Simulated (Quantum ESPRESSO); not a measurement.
# CsI (Pm-3m): functionals and potentials for phonons, part 2 of 4

Aim: how far do the phonons of CsI (Pm-3m) hang on the functional and the potentials?

Quantum ESPRESSO 7.5; DFT LDA, scalar-relativistic, plane waves, PseudoDojo norm-conserving pseudopotentials.

So far. Step 2 (A first look): A gap of 3.5 eV opens on this mesh, so the crystal is taken as an insulator; the start stands at -1.4 GPa. Step 4 (Ground state): The cell stands at -0.0030 GPa, close enough for phonons.

## 5. Linear response at Γ

At q = 0 one unit cell holds all displacements; symmetry groups them into irreducible representations that are solved one by one. The response to a field gives ε∞ and the Born charges, which polar modes need.

File ph.in:

```
phonons
&inputph
   prefix = 'x'
   outdir = './tmp'
   fildyn = 'g.dyn'
   tr2_ph = 1.0d-18
   epsil = .true.
/
0.000000000000 0.000000000000 0.000000000000
```

On the command line:

```bash
$ OMP_NUM_THREADS=1 mpirun -n 4 ph.x -nk 4 -in ph.in > ph.out
```

Log:

```text
[banners, grids, parts of the stress and lines that vanish by symmetry left out]
[banner, memory and clock lines left out]
Program PHONON v.7.5

     ./tmp/x.save/

     IMPORTANT: XC functional enforced from input :
     Exchange-correlation= PW
                           (   1   4   0   0   0   0   0)
     Any further DFT definition will be discarded
     Please, verify this is what you really want

     G-vector sticks info

     Reading collected, re-writing distributed wavefunctions in ./tmp/

     Number and degeneracy of irreps per q-point
       N         xq(1)         xq(2)         xq(3)   N irreps
       1   0.000000000   0.000000000   0.000000000       2
        3   3

     Calculation of q =    0.0000000   0.0000000   0.0000000

     phonons

     bravais-lattice index     =            0
     lattice parameter (alat)  =       8.3196  a.u.
     unit-cell volume          =     575.8507 (a.u.)^3
     number of atoms/cell      =            2
     number of atomic types    =            2
     kinetic-energy cut-off    =      70.0000  Ry
     charge density cut-off    =     280.0000  Ry
     convergence threshold     =      1.0E-18
     beta                      =       0.7000
     number of iterations used =            4
     Exchange-correlation= PW
                           (   1   4   0   0   0   0   0)

     celldm(1)=    8.31962  celldm(2)=    0.00000  celldm(3)=    0.00000
     celldm(4)=    0.00000  celldm(5)=    0.00000  celldm(6)=    0.00000

     crystal axes: (cart. coord. in units of alat)
               a(1) = (  1.0000  0.0000  0.0000 )
               a(2) = (  0.0000  1.0000  0.0000 )
               a(3) = (  0.0000  0.0000  1.0000 )

     reciprocal axes: (cart. coord. in units 2 pi/alat)
               b(1) = (  1.0000  0.0000  0.0000 )
               b(2) = (  0.0000  1.0000  0.0000 )
               b(3) = (  0.0000  0.0000  1.0000 )

     Atoms inside the unit cell:

     Cartesian axes

     site n.  atom      mass           positions (alat units)
        1  Cs    132.9055   tau(    1) = (    0.00000    0.00000    0.00000  )
        2  I     126.9045   tau(    2) = (    0.50000    0.50000    0.50000  )

     Computing dynamical matrix for
                    q = (   0.0000000   0.0000000   0.0000000 )

     49 Sym.Ops. (with q -> -q+G )

     G cutoff =  490.9134  (  45553 G-vectors)     FFT grid: ( 45, 45, 45)
     number of k points=    10
                       cart. coord. in units 2pi/alat
        k(    1) = (   0.0000000   0.0000000   0.0000000), wk =   0.0312500
        k(    2) = (   0.0000000   0.0000000   0.2500000), wk =   0.1875000
        k(    3) = (   0.0000000   0.0000000  -0.5000000), wk =   0.0937500
        [... further k-points left out ...]

     PseudoPot. # 1 for Cs read from file:
     ./pseudo/Cs.upf
     Pseudo is Norm-conserving + core correction, Zval =  9.0
     Using radial grid of 2328 points,  8 beta functions with:
                l(1) =   0
                l(2) =   0
                l(3) =   1
                l(4) =   1
                l(5) =   2
                l(6) =   2
                l(7) =   3
                l(8) =   3

     PseudoPot. # 2 for I  read from file:
     ./pseudo/I.upf
     Pseudo is Norm-conserving + core correction, Zval =  7.0
     Using radial grid of 1182 points,  6 beta functions with:
                l(1) =   0
                l(2) =   0
                l(3) =   1
                l(4) =   1
                l(5) =   2
                l(6) =   2

     Mode symmetry, O_h (m-3m)  point group:

     Electric field:
     Dielectric constant
     Born effective charges as d Force / d E

     Atomic displacements:
     There are    2 irreducible representations

     Representation     1      3 modes -  To be done

     Representation     2      3 modes -  To be done

     Alpha used in Ewald sum =   2.8000

     Electric Fields Calculation

      iter #   1   av.it.:   6.0
      thresh= 1.000E-02 alpha_mix =  0.700 |ddv_scf|^2 =  1.953E-07

      iter #   2   av.it.:  11.6
      thresh= 4.419E-05 alpha_mix =  0.700 |ddv_scf|^2 =  2.151E-08

      iter #   3   av.it.:  11.3
      thresh= 1.467E-05 alpha_mix =  0.700 |ddv_scf|^2 =  3.545E-10

      iter #   4   av.it.:  11.6
      thresh= 1.883E-06 alpha_mix =  0.700 |ddv_scf|^2 =  1.601E-11

      iter #   5   av.it.:  11.6
      thresh= 4.002E-07 alpha_mix =  0.700 |ddv_scf|^2 =  2.156E-13

      iter #   6   av.it.:  11.6
      thresh= 4.644E-08 alpha_mix =  0.700 |ddv_scf|^2 =  7.211E-16

      iter #   7   av.it.:  12.2
      thresh= 2.685E-09 alpha_mix =  0.700 |ddv_scf|^2 =  2.832E-17

      iter #   8   av.it.:  12.2
      thresh= 5.322E-10 alpha_mix =  0.700 |ddv_scf|^2 =  3.210E-20

     End of electric fields calculation

          Dielectric constant in cartesian axis

          (       3.826230386       0.000000000       0.000000000 )
          (       0.000000000       3.826230386       0.000000000 )
          (       0.000000000       0.000000000       3.826230386 )

          Effective charges (d Force / dE) in cartesian axis without acoustic sum rule applied (asr)

           atom    1  Cs    Mean Z*:        1.32083
      Ex  (        1.32083        0.00000        0.00000 )
      Ey  (        0.00000        1.32083        0.00000 )
      Ez  (        0.00000        0.00000        1.32083 )
           atom    2  I     Mean Z*:       -1.39563
      Ex  (       -1.39563        0.00000        0.00000 )
      Ey  (        0.00000       -1.39563        0.00000 )
      Ez  (        0.00000        0.00000       -1.39563 )

          Effective charges Sum: Mean:       -0.07479
             -0.07479        0.00000        0.00000
              0.00000       -0.07479        0.00000
              0.00000        0.00000       -0.07479

          Effective charges (d Force / dE) in cartesian axis with asr applied:
           atom    1  Cs    Mean Z*:        1.35823
      E*x (        1.35823        0.00000        0.00000 )
      E*y (        0.00000        1.35823        0.00000 )
      E*z (        0.00000        0.00000        1.35823 )
           atom    2  I     Mean Z*:       -1.35823
      E*x (       -1.35823        0.00000        0.00000 )
      E*y (        0.00000       -1.35823        0.00000 )
      E*z (        0.00000        0.00000       -1.35823 )

     Representation #   1 modes #   1   2   3

     Self-consistent Calculation

      iter #   1   av.it.:   4.6
      thresh= 1.000E-02 alpha_mix =  0.700 |ddv_scf|^2 =  8.809E-08

      iter #   2   av.it.:  11.3
      thresh= 2.968E-05 alpha_mix =  0.700 |ddv_scf|^2 =  1.837E-08

      iter #   3   av.it.:  11.3
      thresh= 1.355E-05 alpha_mix =  0.700 |ddv_scf|^2 =  9.105E-11

      iter #   4   av.it.:  11.7
      thresh= 9.542E-07 alpha_mix =  0.700 |ddv_scf|^2 =  3.082E-12

      iter #   5   av.it.:  11.9
      thresh= 1.756E-07 alpha_mix =  0.700 |ddv_scf|^2 =  4.391E-14

      iter #   6   av.it.:  11.8
      thresh= 2.095E-08 alpha_mix =  0.700 |ddv_scf|^2 =  1.621E-16

[...]
End of self-consistent calculation

     Convergence has been achieved

     Representation #   2 modes #   4   5   6

     Self-consistent Calculation

[...]
iter #   2   av.it.:  11.4
      thresh= 4.096E-05 alpha_mix =  0.700 |ddv_scf|^2 =  3.510E-08

      iter #   3   av.it.:  11.3
      thresh= 1.874E-05 alpha_mix =  0.700 |ddv_scf|^2 =  2.102E-10

      iter #   4   av.it.:  11.6
      thresh= 1.450E-06 alpha_mix =  0.700 |ddv_scf|^2 =  6.733E-12

      iter #   5   av.it.:  11.7
      thresh= 2.595E-07 alpha_mix =  0.700 |ddv_scf|^2 =  5.127E-14

      iter #   6   av.it.:  11.9
      thresh= 2.264E-08 alpha_mix =  0.700 |ddv_scf|^2 =  2.432E-16

      iter #   7   av.it.:  11.6
      thresh= 1.560E-09 alpha_mix =  0.700 |ddv_scf|^2 =  1.639E-17

      iter #   8   av.it.:  11.8
      thresh= 4.048E-10 alpha_mix =  0.700 |ddv_scf|^2 =  7.986E-20

     End of self-consistent calculation

     Convergence has been achieved

     Number of q in the star =    1
     List of q in the star:
          1   0.000000000   0.000000000   0.000000000

          Dielectric constant in cartesian axis

          (       3.826230386       0.000000000       0.000000000 )
          (       0.000000000       3.826230386       0.000000000 )
          (       0.000000000       0.000000000       3.826230386 )

          Effective charges (d Force / dE) in cartesian axis without acoustic sum rule applied (asr)

           atom    1  Cs    Mean Z*:        1.32083
      Ex  (        1.32083        0.00000        0.00000 )
      Ey  (        0.00000        1.32083        0.00000 )
      Ez  (        0.00000        0.00000        1.32083 )
           atom    2  I     Mean Z*:       -1.39563
      Ex  (       -1.39563        0.00000        0.00000 )
      Ey  (        0.00000       -1.39563        0.00000 )
      Ez  (        0.00000        0.00000       -1.39563 )

          Effective charges Sum: Mean:       -0.07479
             -0.07479        0.00000        0.00000
              0.00000       -0.07479        0.00000
              0.00000        0.00000       -0.07479

          Effective charges (d Force / dE) in cartesian axis with asr applied:
           atom    1  Cs    Mean Z*:        1.35823
      E*x (        1.35823        0.00000        0.00000 )
      E*y (        0.00000        1.35823        0.00000 )
      E*z (        0.00000        0.00000        1.35823 )
           atom    2  I     Mean Z*:       -1.35823
      E*x (       -1.35823        0.00000        0.00000 )
      E*y (        0.00000       -1.35823        0.00000 )
      E*z (        0.00000        0.00000       -1.35823 )

     Diagonalizing the dynamical matrix

     q = (    0.000000000   0.000000000   0.000000000 )

 **************************************************************************
     freq (    1) =       0.013505 [THz] =       0.450493 [cm-1]
     freq (    2) =       0.013505 [THz] =       0.450493 [cm-1]
     freq (    3) =       0.013505 [THz] =       0.450493 [cm-1]
     freq (    4) =       2.032661 [THz] =      67.802260 [cm-1]
     freq (    5) =       2.032661 [THz] =      67.802260 [cm-1]
     freq (    6) =       2.032661 [THz] =      67.802260 [cm-1]
 **************************************************************************

     Mode symmetry, O_h (m-3m)  point group:

     freq (   1-   3) =          0.5  [cm-1]   --> T_1u G_15  G_4- I
     freq (   4-   6) =         67.8  [cm-1]   --> T_1u G_15  G_4- I
```

The job ended after 56 s (4 MPI ranks of Intel Xeon at 2.70GHz, shared host; 3.7 min of CPU time).

Read from the output:

```
miss of the charge sum rule                                       : 0.07480 e
largest acoustic frequency at the zone centre before the sum rule : 0.45 cm⁻¹
highest optical zone-centre mode (no LO-TO term)                  : 67.8 cm⁻¹
lowest optical zone-centre mode                                   : 67.8 cm⁻¹
mean high-frequency dielectric constant                           : 3.826
largest Born charge in size (third of the trace)                  : 1.396 e
```

Born charge (rows field, columns displacement), before the sum rule (e), principal values of the symmetric part by kind of site:

| atom | atoms with these values | low | middle | high | mean |
| --- | --- | --- | --- | --- | --- |
| Cs1 | 1 | 1.32 | 1.32 | 1.32 | 1.32 |
| I2 | 1 | -1.40 | -1.40 | -1.40 | -1.40 |

In full for I2:

```
-1.40  0.00  0.00
 0.00 -1.40  0.00
 0.00  0.00 -1.40
```

High-frequency dielectric tensor:

```
3.83 0.00 0.00
0.00 3.83 0.00
0.00 0.00 3.83
```

The acoustic modes at Γ come out as far as 0.5 cm⁻¹ from zero, where they should vanish, a small numerical error; the Born charges miss their sum rule by 0.075 e, too much: mesh or cutoff is short for the field response.

## 6. Modes with the sum rule

A rigid shift of the crystal must cost nothing, but grids and finite bases break this; the acoustic sum rule is imposed before the matrix is diagonalised again. With Born charges the intensities follow, and the static dielectric tensor.

File dynmat.in:

```
&input
   fildyn = 'g.dyn'
   asr = 'simple'
   fileig = 'dynmat.eig'
   lperm = .true.
/
```

On the command line:

```bash
$ dynmat.x -in dynmat.in > dynmat.out
```

Log:

```text
[banner, memory and clock lines left out]
Program DYNMAT v.7.5

     Reading Dynamical Matrix from file g.dyn
     ...Force constants read
     ...epsilon and Z* read
     A direction for q was not specified:TO-LO splitting will be absent

     Polarizability (A^3 units)
     multiply by 0.514913 for Clausius-Mossotti correction
        19.191591    0.000000    0.000000
         0.000000   19.191591    0.000000
         0.000000    0.000000   19.191591

     IR activities are in (D/A)^2/amu units

# mode   [cm-1]    [THz]      IR
    1     -0.00   -0.0000    0.0000
    2     -0.00   -0.0000    0.0000
    3      0.00    0.0000    0.0000
    4     67.80    2.0326    0.6556
    5     67.80    2.0326    0.6556
    6     67.80    2.0326    0.6556

Electronic dielectric permittivity tensor (relative, adimensional)
         3.826230    0.000000    0.000000
         0.000000    3.826230    0.000000
         0.000000    0.000000    3.826230

 ... with zone-center polar mode contributions
         7.390918   -0.000000    0.000000
        -0.000000    7.390918   -0.000000
         0.000000   -0.000000    7.390918
```

It took 0.71 s on 1 thread.

Numbers from this step:

| Property | Result |
| --- | --- |
| mean static dielectric constant | 7.391 |

Unit eigenvectors of the mass-weighted matrix after the sum rule; no LO-TO term. Modes at Γ, with each element's share of the kinetic energy:

| mode | frequency (cm⁻¹) | symmetry | Cs % | I % |
| --- | --- | --- | --- | --- |
| 1 | 0.0 | acoustic | 51 | 49 |
| 2 | 0.0 | acoustic | 51 | 49 |
| 3 | 0.0 | acoustic | 51 | 49 |
| 4 | 67.8 | T1u | 49 | 51 |
| 5 | 67.8 | T1u | 49 | 51 |
| 6 | 67.8 | T1u | 49 | 51 |

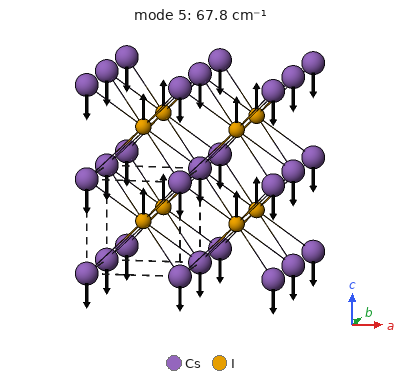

Displacement patterns of mode 5 at Γ; arrows are exaggerated. 2×2×2 cells are drawn. Some periodic images of atoms are drawn too.

Degenerate modes summed, no LO-TO term. Lines of the infrared spectrum (strongest = 100):

| position (cm⁻¹) | lines merged | label | IR intensity, relative |
| --- | --- | --- | --- |
| 68 | 3 | T1u | 100 |

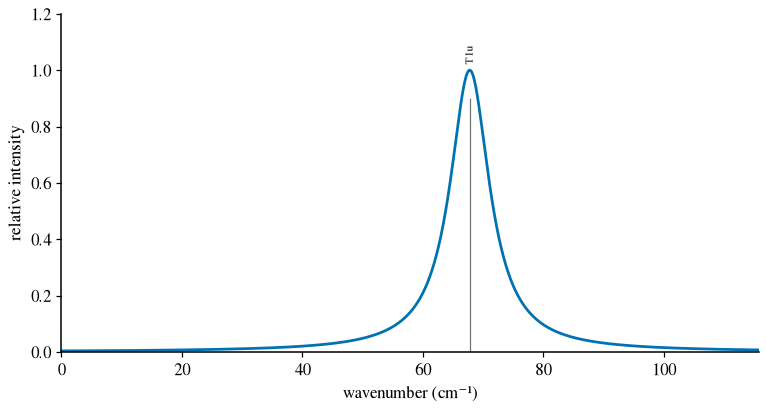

The infrared spectrum, broadened with Lorentzians of width 8 cm⁻¹; bars mark the lines.

Static dielectric tensor (ions relaxed, fixed cell):

```
7.39 0.00 0.00
0.00 7.39 0.00
0.00 0.00 7.39
```

The rule moves no optical mode by more than 0.1 cm⁻¹.

## 7. Modes along a direction of q (1 0 0)

A longitudinal polar mode sets up a macroscopic field that stiffens it; the term hangs on the direction from which q goes to zero.

File dynmat.in:

```
&input
   fildyn = 'g.dyn'
   asr = 'simple'
   fileig = 'dynmat.eig'
   q(1) = 1.0
   q(2) = 0.0
   q(3) = 0.0
/
```

On the command line:

```bash
$ dynmat.x -in dynmat.in > dynmat.out
```

Log:

```text
[banner, memory and clock lines left out]
Program DYNMAT v.7.5

     Reading Dynamical Matrix from file g.dyn
     ...Force constants read
     ...epsilon and Z* read

     Polarizability (A^3 units)
     multiply by 0.514913 for Clausius-Mossotti correction
        19.191591    0.000000    0.000000
         0.000000   19.191591    0.000000
         0.000000    0.000000   19.191591

     IR activities are in (D/A)^2/amu units

# mode   [cm-1]    [THz]      IR
    1     -0.00   -0.0000    0.0000
    2     -0.00   -0.0000    0.0000
    3      0.00    0.0000    0.0000
    4     67.80    2.0326    0.6556
    5     67.80    2.0326    0.6556
    6     94.23    2.8250    0.6556
```

Wall time 0.73 s (1 thread).

Read from the output:

```yaml
highest_mode_moved_by_the_lo_to_term: 94.23 cm⁻¹
```

Zone-centre frequencies as printed; negative means imaginary. Modes:

| mode | frequency (cm⁻¹) |
| --- | --- |
| 1 | 0 |
| 2 | 0 |
| 3 | 0 |
| 4 | 67.8 |
| 5 | 67.8 |
| 6 | 94.23 |

The field moves one mode, from 68 to 94 cm⁻¹; the others stay.

## 8. Relaxing the cell and atoms, PBE, PseudoDojo NC

Each level has its own equilibrium cell, and frequencies belong to that cell.

The potential files change with the level, under the same file names as before.

This step: DFT PBE, scalar-relativistic, plane waves, PseudoDojo norm-conserving pseudopotentials (Quantum ESPRESSO 7.5).

File relax.in:

```
&control
   calculation = 'vc-relax'
   prefix = 'x'
   outdir = './tmp'
   pseudo_dir = './pseudo'
   tprnfor = .true.
   tstress = .true.
   forc_conv_thr = 2.0d-05
   etot_conv_thr = 1.0d-07
   nstep = 40
/
&system
   ibrav = 0
   nat = 2
   ntyp = 2
   ecutwfc = 84
   occupations = 'fixed'
   nbnd = 10
/
&electrons
   conv_thr = 1.0d-11
   mixing_beta = 0.7
   electron_maxstep = 100
/
&ions
/
&cell
   press_conv_thr = 0.2
/
ATOMIC_SPECIES
 Cs    132.9055  Cs.upf
 I     126.9045  I.upf
CELL_PARAMETERS angstrom
     4.402551278    0.000000000    0.000000000
     0.000000000    4.402551278    0.000000000
     0.000000000    0.000000000    4.402551278
ATOMIC_POSITIONS crystal
 Cs     0.000000000   0.000000000   0.000000000
 I      0.500000000   0.500000000   0.500000000
K_POINTS automatic
 4 4 4 0 0 0
```

On the command line:

```bash
$ OMP_NUM_THREADS=1 mpirun -n 4 pw.x -nk 4 -in relax.in > relax.out
```

Log:

```text
[banners, grids, parts of the stress and lines that vanish by symmetry left out]
[banner, memory and clock lines left out]
Program PWSCF v.7.5

[...]
kinetic-energy cutoff     =      84.0000  Ry
     charge density cutoff     =     336.0000  Ry
     scf convergence threshold =      1.0E-11
[...]
energy convergence thresh.=      1.0E-07
     force convergence thresh. =      2.0E-05
     press convergence thresh. =      2.0E-01
     Exchange-correlation= PBE
                           (   1   4   3   4   0   0   0)
[...]
48 Sym. Ops., with inversion, found
[...]
number of k points=    10
[...]
End of self-consistent calculation
[...]
highest occupied, lowest unoccupied level (ev):     4.1250    8.1281
!    total energy              =     -72.84741981 Ry
[...]
convergence has been achieved in   9 iterations
[...]
charge density cutoff     =     336.0000  Ry
     scf convergence threshold =      1.0E-13
[...]
press convergence thresh. =      2.0E-01
     Exchange-correlation= PBE
                           (   1   4   3   4   0   0   0)
[...]
48 Sym. Ops., with inversion, found
[...]
number of k points=    10
[...]
c_bands:  1 eigenvalues not converged
     c_bands:  2 eigenvalues not converged
[...]
End of self-consistent calculation
[...]
highest occupied, lowest unoccupied level (ev):     2.6402    6.3194
!    total energy              =     -72.85580714 Ry
[...]
convergence has been achieved in  13 iterations
[...]
atom    1 type  1   force =     0.00000000    0.00000000    0.00000000
     atom    2 type  2   force =     0.00000000    0.00000000    0.00000000
     Total force =     0.000000     Total SCF correction =     0.000000
[...]
total   stress  (Ry/bohr**3)                   (kbar)     P=       -0.02
[...]
XML data file, charge density, pseudopotentials, collected wavefunctions
```

Wall time 71 s (4 MPI ranks).

Relaxation path:

| step | energy less that of the first step (eV) | largest force (eV/Å) | pressure (GPa) | volume (Å³) |
| --- | --- | --- | --- | --- |
| 1 | 0.0000 | 0.0000 | 2.68 | 85.33 |
| 2 | -0.0185 | 0.0000 | 2.38 | 86.50 |
| 3 | -0.0365 | 0.0000 | 2.08 | 87.80 |
| 4 | -0.0596 | 0.0000 | 1.67 | 89.77 |
| 5 | -0.0857 | 0.0000 | 1.12 | 92.79 |
| 6 | -0.1082 | 0.0000 | 0.46 | 97.43 |
| 7 | -0.1138 | 0.0000 | 0.07 | 100.91 |
| 8 | -0.1139 | 0.0000 | 0.01 | 101.54 |
| 9 | -0.1139 | 0.0000 | 0.00 | 101.60 |
| 10 | -0.1141 | 0.0000 | 0.00 | 101.60 |

| conventional cell, symmetrised | before | after | change |
| --- | --- | --- | --- |
| a (Å) | 4.403 | 4.666 | +6.0 % |
| b (Å) | 4.403 | 4.666 | +6.0 % |
| c (Å) | 4.403 | 4.666 | +6.0 % |
| volume (Å³/atom) | 42.67 | 50.80 | +19.1 % |

Final coordinates:

```
CELL_PARAMETERS angstrom
4.66617 0.00000 0.00000
0.00000 4.66617 0.00000
0.00000 0.00000 4.66617
ATOMIC_POSITIONS crystal
Cs 0.00000 0.00000 0.00000
I 0.50000 0.50000 0.50000
```

Numbers from this step:

- volume per atom: 50.80 Å³
- pressure: -0.002 GPa
- gap on the k-mesh: 3.679 eV

The volume changes by +19.1 % from the cell with which this run began.

(Part 2 of 4 ends here.)

[Host names and launcher messages were left out of these logs when they were recorded.]

[Logs are printed without paths, hosts, clocks, repeated set-up lines and the standing remarks that a program may print on its own settings, such as how far it seeks lower states.]

[Hosts, paths, dates, database ids (printed as entryN), source tags and the programs' standing remarks are cut or masked in the printed files.]
